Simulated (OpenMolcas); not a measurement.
## Cu³⁺: multiconfigurational calculation

Cu³⁺, among 5 point charges of −2.5 e at 2.03 Å, trigonal bipyramid (D3h), axial distortion 1.14, whose field is part of the energies. Computed at this level: state-averaged CASSCF, active space 8 electrons in the shell 3d, basis ANO-RCC-VDZP, DKH2 scalar Hamiltonian, spin-orbit coupling by RASSI with atomic mean-field integrals (OpenMolcas).

## Input
```
&GATEWAY
Coord
1

Cu 0.0 0.0 0.0
Basis=ANO-RCC-VDZP
Group=NoSym
NoMove
AngMom=0.0 0.0 0.0
AMFI
XField
5 Angstrom 0
2.030000 0.000000 0.000000 -2.500000
-1.015000 1.758032 0.000000 -2.500000
-1.015000 -1.758032 0.000000 -2.500000
0.000000 0.000000 2.314200 -2.500000
0.000000 0.000000 -2.314200 -2.500000
&SEWARD
&RASSCF
FileOrb=start.orb
Symmetry=1
Spin=3
nActEl=8 0 0
Inactive=9
Ras2=5
CIRoot=10 10 1
SDav=10
CIMx=300
Iter=120 100
PrWF=0.3
OrbListing=Nothing
MaxOrb=0
>>> COPY $Project.JobIph JOB001
&RASSCF
FileOrb=start.orb
Symmetry=1
Spin=1
nActEl=8 0 0
Inactive=9
Ras2=5
CIRoot=15 15 1
SDav=15
CIMx=300
Iter=120 100
PrWF=0.3
OrbListing=Nothing
MaxOrb=0
>>> COPY $Project.JobIph JOB002
&RASSI
NrOfJobIphs=2 10 15
1 2 3 4 5 6 7 8 9 10
1 2 3 4 5 6 7 8 9 10 11 12 13 14 15
IphNames
JOB001
JOB002
EJob
SpinOrbit
DIPRint=1.0
SOCoupling=1000.0
Subsets=2
Property=9
'ANGMOM' 1 'ANGMOM' 2 'ANGMOM' 3 'MLTPL  1' 1 'MLTPL  1' 2 'MLTPL  1' 3
'AMFI' 1 'AMFI' 2 'AMFI' 3
SOProperty=3
'ANGMOM' 1 'ANGMOM' 2 'ANGMOM' 3
```

The file start.orb holds starting orbitals from an earlier step. A driver script formed the levels outside the program, from RASSI's spin-orbit matrix and the active-space energies, averaged over the components of each term or state.

Hardware: 1 thread of Arm Neoverse V1, 112 GiB of memory available, shared host.

Run as:
```bash
OMP_NUM_THREADS=1 MOLCAS_MEM=1689 MOLCAS_PROJECT=a pymolcas a.inp > a.log  # once for each step of the input, in one work folder
```

## The program's output (extracts)
```
--- SEWARD ---
Basis set label: CU.ANO-RCC...5S4P2D1F.

      Electronic valence basis set:
      ------------------
      Associated Effective Charge  29.000000 au
      Associated Actual Charge     29.000000 au
      Nuclear Model: Point charge

      Shell  nPrim  nBasis  Cartesian Spherical Contaminant
         s      21       5        X
         p      15       4        X
         d      10       2                 X
         f       6       1                 X
                  Relativistic Douglas-Kroll-Hess integrals:
                    - DKH order of Hamiltonian: 2
                    - DKH order of Properties : 0
                  Atomic mean-field integrals
--- RASSCF ---
Wave function specifications:
      -----------------------------

      Number of closed shell electrons          18
      Number of electrons in active shells       8
      Max number of holes in RAS1 space          0
      Max nr of electrons in RAS3 space          0
      Number of inactive orbitals                9
      Number of active orbitals                  5
      Number of secondary orbitals              20
      Spin quantum number                      1.0
      State symmetry                             1
Orbital specifications:
      -----------------------

      Symmetry species                           1
                                                 a
      Frozen orbitals                            0
      Inactive orbitals                          9
      Active orbitals                            5
      RAS1 orbitals                              0
      RAS2 orbitals                              5
      RAS3 orbitals                              0
      Secondary orbitals                        20
      Deleted orbitals                           0
      Number of basis functions                 34
      Number of CSFs                            10
      Number of root(s) required                10
      Iter CI   SX   CI       RASSCF       Energy    max ROT     max BLB   max BLB  Level Ln srch  Step   QN
          iter iter root      energy       change     param      element    value   shift minimum  type update
 Nr of preliminary CI iterations:   1
      Total energies have been shifted. Add                -1000.00 au
        1   1    7    0  -659.76487494    0.00E+00  -1.49E-01*  12  25 1  7.66E-01*  0.00   0.00    SX    NO
        2   1    7    0  -660.07195941   -3.07E-01* -7.99E-02    9  22 1  4.85E-01*  0.04   0.00    SX    NO
        3   1    7    0  -660.12147627   -4.95E-02* -6.40E-02    7  20 1 -2.81E-01*  0.00   0.00    SX    NO
        4   1    7    0  -660.14644531   -2.50E-02*  5.07E-02    9  22 1  2.28E-01*  0.00   0.00    SX    NO
        5   1    7    0  -660.15698721   -1.05E-02* -2.07E-02    7  20 1 -1.83E-01*  0.00   0.55    LS   YES
        6   1    6    0  -660.18086312   -2.39E-02* -2.57E-03   12  25 1  1.70E-02*  0.00   1.11    QN   YES
        7   1    5    0  -660.18109208   -2.29E-04*  7.28E-05    9  22 1  1.10E-03*  0.00   0.97    QN   YES
        8   1    4    0  -660.18109254   -4.57E-07*  1.08E-05    9  22 1  8.51E-05   0.00   1.05    QN   YES
        9   1    3    0  -660.18109255   -4.57E-09   2.26E-06   12  25 1  8.62E-06   0.00   1.11    QN   YES
      Convergence after  9 iterations
       10   1    3    0  -660.18109255   -8.30E-11   2.26E-06    8  21 1 -1.13E-06   0.00   1.11    QN   YES
      Natural orbitals and occupation numbers for root  1
      sym 1:   2.000000   1.000000   2.000000   2.000000   1.000000
      Natural orbitals and occupation numbers for root  2
      sym 1:   1.000000   1.000000   2.000000   2.000000   2.000000
      Natural orbitals and occupation numbers for root  3
      sym 1:   1.704885   1.295115   1.295115   1.704885   2.000000
::    RASSCF root number  1 Total energy:  -1660.21753159
::    RASSCF root number  2 Total energy:  -1660.21753159
::    RASSCF root number  3 Total energy:  -1660.20989961
::    RASSCF root number  4 Total energy:  -1660.20989961
::    RASSCF root number  5 Total energy:  -1660.20898089
::    RASSCF root number  6 Total energy:  -1660.20897378
::    RASSCF root number  7 Total energy:  -1660.20545157
::    RASSCF root number  8 Total energy:  -1660.11241647
::    RASSCF root number  9 Total energy:  -1660.11012017
::    RASSCF root number 10 Total energy:  -1660.11012016
--- RASSCF ---
Wave function specifications:
      -----------------------------

      Number of closed shell electrons          18
      Number of electrons in active shells       8
      Max number of holes in RAS1 space          0
      Max nr of electrons in RAS3 space          0
      Number of inactive orbitals                9
      Number of active orbitals                  5
      Number of secondary orbitals              20
      Spin quantum number                      0.0
      State symmetry                             1
Orbital specifications:
      -----------------------

      Symmetry species                           1
                                                 a
      Frozen orbitals                            0
      Inactive orbitals                          9
      Active orbitals                            5
      RAS1 orbitals                              0
      RAS2 orbitals                              5
      RAS3 orbitals                              0
      Secondary orbitals                        20
      Deleted orbitals                           0
      Number of basis functions                 34
      Number of CSFs                            15
      Number of root(s) required                15
      Iter CI   SX   CI       RASSCF       Energy    max ROT     max BLB   max BLB  Level Ln srch  Step   QN
          iter iter root      energy       change     param      element    value   shift minimum  type update
 Nr of preliminary CI iterations:   1
      Total energies have been shifted. Add                -1000.00 au
        1   1    6    0  -660.08446545    0.00E+00   3.32E-03   10  23 1 -1.27E-02*  0.00   0.00    SX    NO
        2   1    6    0  -660.08454334   -7.79E-05* -2.09E-03    9  20 1 -1.11E-02*  0.00   0.00    SX    NO
        3   1    6    0  -660.08456245   -1.91E-05* -1.89E-03    9  20 1  7.88E-03*  0.00   0.00    SX    NO
        4   1    6    0  -660.08457532   -1.29E-05* -1.60E-03    9  20 1 -6.94E-03*  0.00   0.00    SX    NO
        5   1    6    0  -660.08458475   -9.43E-06* -7.31E-04    9  20 1  5.88E-03*  0.00   0.54    LS   YES
        6   1    4    0  -660.08460956   -2.48E-05* -3.90E-06   10  23 1 -2.32E-05   0.00   1.00    QN   YES
        7   1    3    0  -660.08460956   -4.48E-10  -3.02E-07    9  20 1 -2.47E-06   0.00   1.05    QN   YES
      Convergence after  7 iterations
        8   1    3    0  -660.08460956   -8.19E-12  -3.02E-07    8  21 1 -3.16E-07   0.00   1.05    QN   YES
      Natural orbitals and occupation numbers for root  1
      sym 1:   1.448664   1.901428   1.901428   1.299817   1.448664
      Natural orbitals and occupation numbers for root  2
      sym 1:   1.999999   1.699612   1.699612   1.299747   1.301030
      Natural orbitals and occupation numbers for root  3
      sym 1:   1.300388   1.699612   1.699612   1.300388   2.000000
::    RASSCF root number  1 Total energy:  -1660.13220063
::    RASSCF root number  2 Total energy:  -1660.12907793
::    RASSCF root number  3 Total energy:  -1660.12907793
::    RASSCF root number  4 Total energy:  -1660.12676173
::    RASSCF root number  5 Total energy:  -1660.12676173
::    RASSCF root number  6 Total energy:  -1660.08574910
::    RASSCF root number  7 Total energy:  -1660.08574910
::    RASSCF root number  8 Total energy:  -1660.08180252
::    RASSCF root number  9 Total energy:  -1660.08129392
::    RASSCF root number 10 Total energy:  -1660.08129392
::    RASSCF root number 11 Total energy:  -1660.07995782
::    RASSCF root number 12 Total energy:  -1660.07991338
::    RASSCF root number 13 Total energy:  -1660.07887293
::    RASSCF root number 14 Total energy:  -1660.07887293
::    RASSCF root number 15 Total energy:  -1659.89175780
--- RASSI ---
SPIN-FREE ENERGIES:
  (Shifted by EMIN (a.u.) =      -1660.2175315938)

 SF State       Relative EMIN(au)   Rel lowest level(eV)    D:o, cm**(-1)      L_eff

     1             0.0000000000        0.0000000000              0.0000         3.0
     2             0.0000000028        0.0000000753              0.0006         3.0
     3             0.0076319790        0.2076767286           1675.0258         3.0
     4             0.0076319803        0.2076767649           1675.0261         3.0
     5             0.0085506994        0.2326763834           1876.6616         3.0
     6             0.0085578134        0.2328699660           1878.2229         3.0
     7             0.0120800274        0.3287142912           2651.2596         3.0
    11             0.0853309641        2.3219738233          18727.9819         2.0
    12             0.0884536613        2.4069467430          19413.3347         2.0
    13             0.0884536633        2.4069467964          19413.3351         2.0
    14             0.0907698602        2.4699737266          19921.6816         2.0
    15             0.0907698618        2.4699737692          19921.6820         2.0
     8             0.1051151211        2.8603281614          23070.1025         1.0
     9             0.1074114266        2.9228138151          23574.0832         1.0
    10             0.1074114301        2.9228139105          23574.0840         1.0
    16             0.1317824946        3.5859843603          28922.9144         4.0
    17             0.1317824946        3.5859843603          28922.9144         4.0
    18             0.1357290766        3.6933763275          29789.0890         4.0
    19             0.1362376715        3.7072159011          29900.7127         4.0
    20             0.1362376750        3.7072159946          29900.7135         4.0
    21             0.1375737696        3.7435729822          30193.9524         4.0
    22             0.1376182154        3.7447824147          30203.7071         4.0
    23             0.1386586596        3.7730943419          30432.0582         4.0
    24             0.1386586604        3.7730943656          30432.0584         4.0
    25             0.3257737888        8.8647563964          71499.0822         0.0
     Dipole printing threshold changed to   1.00000000E+00

++ Dipole transition strengths (spin-free states):
   -----------------------------------------------
     for osc. strength at least  1.00000000E+00

  ( Max oscillator strength is only    2.2583038621743370E-006 )
--
Eigenvalues of complex Hamiltonian:
   -----------------------------------
  (Shifted by EMIN (a.u.) =      -1660.2175315938)

 SO State       Relative EMIN(au)   Rel lowest level(eV)    D:o, cm**(-1)     J-value

     1            -0.0054542509        0.0000000000              0.0000         2.8
     2            -0.0054537984        0.0000123145              0.0993         2.8
     3            -0.0035285878        0.0523999632            422.6342         3.4
     4            -0.0035285854        0.0524000288            422.6347         3.4
     5            -0.0001481845        0.1443854219           1164.5470         3.6
     6            -0.0001481836        0.1443854489           1164.5472         3.6
     7             0.0019515945        0.2015233207           1625.3952         1.6
     8             0.0019515945        0.2015233207           1625.3952         1.6
     9             0.0032443152        0.2367000438           1909.1146         4.0
    10             0.0076099611        0.3554953187           2867.2631         2.9
    11             0.0076099616        0.3554953326           2867.2632         2.9
    12             0.0078044225        0.3607868842           2909.9425         2.5
    13             0.0078044228        0.3607868914           2909.9425         2.5
    14             0.0095526603        0.4083588589           3293.6363         1.4
    15             0.0095592787        0.4085389529           3295.0889         1.4
    16             0.0097957639        0.4149740429           3346.9914         3.0
    17             0.0154702002        0.5693833214           4592.3862         1.2
    18             0.0154702008        0.5693833369           4592.3863         1.2
    19             0.0158799617        0.5805335014           4682.3185         2.2
    20             0.0158799626        0.5805335239           4682.3186         2.2
    21             0.0177854065        0.6323832939           5100.5152         2.1
    22             0.0842020167        2.4396713278          19677.2763         2.0
    23             0.0869769939        2.5151823039          20286.3134         1.1
    24             0.0869769955        2.5151823487          20286.3137         1.1
    25             0.0886980858        2.5620156008          20664.0494         1.8
    26             0.0886980873        2.5620156416          20664.0497         1.8
    27             0.1053373548        3.0147931759          24315.9468         2.0
    28             0.1062338835        3.0391889649          24512.7121         1.6
    29             0.1062338840        3.0391889794          24512.7122         1.6
    30             0.1073105830        3.0684874498          24749.0203         1.0
    31             0.1073105832        3.0684874574          24749.0204         1.0
    32             0.1089169266        3.1121982880          25101.5720         0.9
    33             0.1089169296        3.1121983700          25101.5727         0.9
    34             0.1095680334        3.1299158069          25244.4735         1.0
    35             0.1106545060        3.1594802324          25482.9266         0.2
    36             0.1319244850        3.7382658452          30151.1474         1.6
    37             0.1319244850        3.7382658452          30151.1474         1.6
    38             0.1358789008        3.8458709822          31019.0414         4.0
    39             0.1363758419        3.8593934370          31128.1073         3.9
    40             0.1363758453        3.8593935305          31128.1081         3.9
    41             0.1377057148        3.8955811225          31419.9807         2.9
Weights of the five most important spin-orbit-free states for each spin-orbit state.

 SO State  Total energy (au)           Spin-free states, spin, and weights
 -------------------------------------------------------------------------------------------------------
    1        -0.005454       1 1.0  0.4651    2 1.0  0.4651    5 1.0  0.0690   22 0.0  0.0009    3 1.0  0.0000
    2        -0.005454       1 1.0  0.4651    2 1.0  0.4651    6 1.0  0.0689   21 0.0  0.0009    4 1.0  0.0000
    3        -0.003529       1 1.0  0.7470    3 1.0  0.1112    4 1.0  0.1112    5 1.0  0.0147    6 1.0  0.0147
    4        -0.003529       2 1.0  0.7470    3 1.0  0.1112    4 1.0  0.1112    5 1.0  0.0147    6 1.0  0.0147
    5        -0.000148       3 1.0  0.4082    2 1.0  0.2551    1 1.0  0.2551    7 1.0  0.0807   19 0.0  0.0007
    6        -0.000148       4 1.0  0.4082    2 1.0  0.2551    1 1.0  0.2551    7 1.0  0.0807   20 0.0  0.0007
    7         0.001952       5 1.0  0.4997    6 1.0  0.4992   17 0.0  0.0005   16 0.0  0.0005    3 1.0  0.0000
    8         0.001952       5 1.0  0.4997    6 1.0  0.4992   16 0.0  0.0005   17 0.0  0.0005    3 1.0  0.0000
    9         0.003244       7 1.0  0.4195    4 1.0  0.2896    3 1.0  0.2896   18 0.0  0.0010   11 0.0  0.0002
   10         0.007610       7 1.0  0.3184    4 1.0  0.2403    1 1.0  0.2195    2 1.0  0.2195   14 0.0  0.0020
   11         0.007610       7 1.0  0.3184    3 1.0  0.2403    1 1.0  0.2195    2 1.0  0.2195   15 0.0  0.0020
   12         0.007804       4 1.0  0.3827    3 1.0  0.3827    2 1.0  0.1897    6 1.0  0.0223    5 1.0  0.0222
```

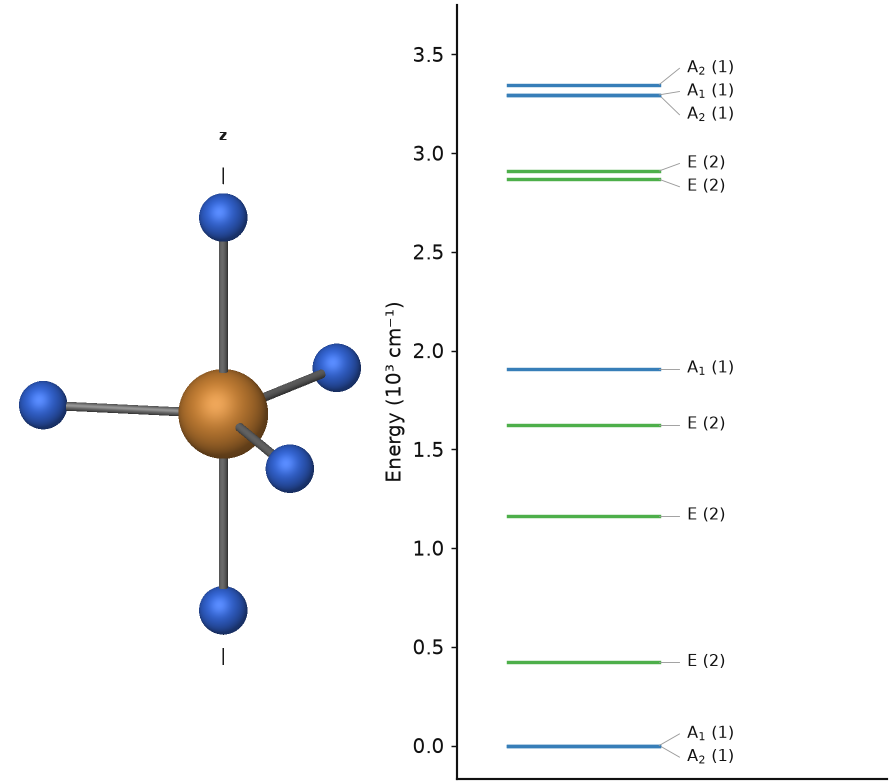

Figure 1. Cu³⁺ (3d⁸) among 5 point charges of −2.5 e at 2.03 Å, arranged as: trigonal bipyramid (D3h), axial distortion 1.14, with its levels. Labels give the representation in O, Td, D4 or D3 as the site allows (double group for half-integer spin) where it could be assigned and, in brackets, the degeneracy; spin-free states, where drawn, share the zero of the spin-orbit levels. The ground level is A₂, non-degenerate, 100 % from states of spin multiplicity 3. The next level lies only 0.099 cm⁻¹ higher, so the two form a quasi-doublet; the first real gap is 423 cm⁻¹.

## Summary

| quantity | value |
| --- | --- |
| outcome | converged |
| energy of the lowest spin-free term | −1660.21753 hartree |
| energy of the lowest spin-orbit level | −1660.22299 hartree |
| largest spread among components of a term | 0.0 cm⁻¹ |
| wall time | 5.3 s |

## Notes

Without dynamic correlation the splittings between terms come out too large, often by 20 to 50 %. To bear in mind: point charges lack covalency, field too small at true ligand charges.
